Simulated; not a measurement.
# Phonon branches of LiBr

LiBr in the cubic space group Fm3̄m, with a = 5.511 Å. The plot shows phonons computed with PBE by density-functional perturbation theory on 4 × 4 × 4 wavevectors, at the computed lattice constants. The density of states is smoothed a little.

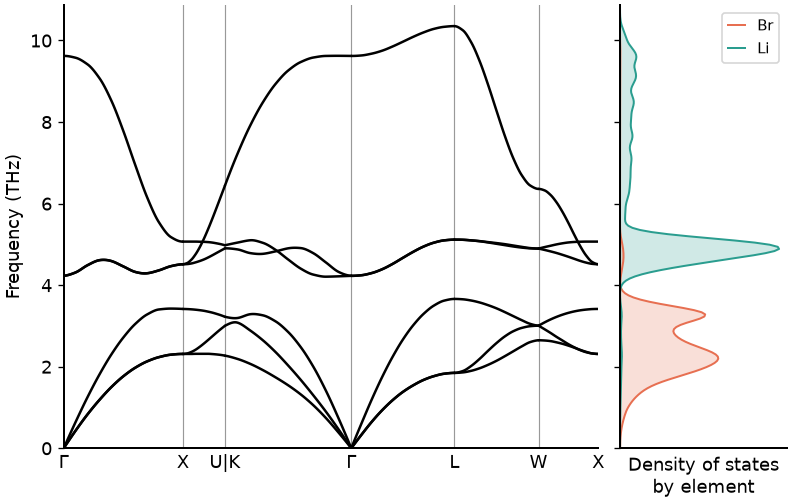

With two atoms in the primitive cell there are six branches, three of them acoustic. Between 3.66 and 4.21 THz there are no modes; this gap parts the acoustic from the optical branches on these lines. The slopes of the acoustic branches next to Γ give speeds of sound towards X of 2.4 km/s for the two transverse waves and 3.6 km/s for the longitudinal one. The LO–TO splitting is included. It puts the highest mode at Γ, approached from X, at 9.62 THz; without it all modes there would lie at 4.23 THz or below.

| point | frequencies (THz) |
| --- | --- |
| Γ | 0.00 (3×), 4.23 (2×), 9.62 |
| X | 2.31 (2×), 3.41, 4.51 (2×), 5.07 |
| U, K | 2.27, 3.00, 3.22, 4.90, 4.98, 6.44 |
| L | 1.85 (2×), 3.66, 5.11 (2×), 10.35 |
| W | 2.65, 3.00 (2×), 4.90 (2×), 6.36 |

Run time: 33 s on 4 threads of Arm Neoverse V2, shared host (DFPT phonons, PBE, LiBr, 2 atoms, k-mesh 8×8×8, cutoff 420 eV, q-mesh 4×4×4).
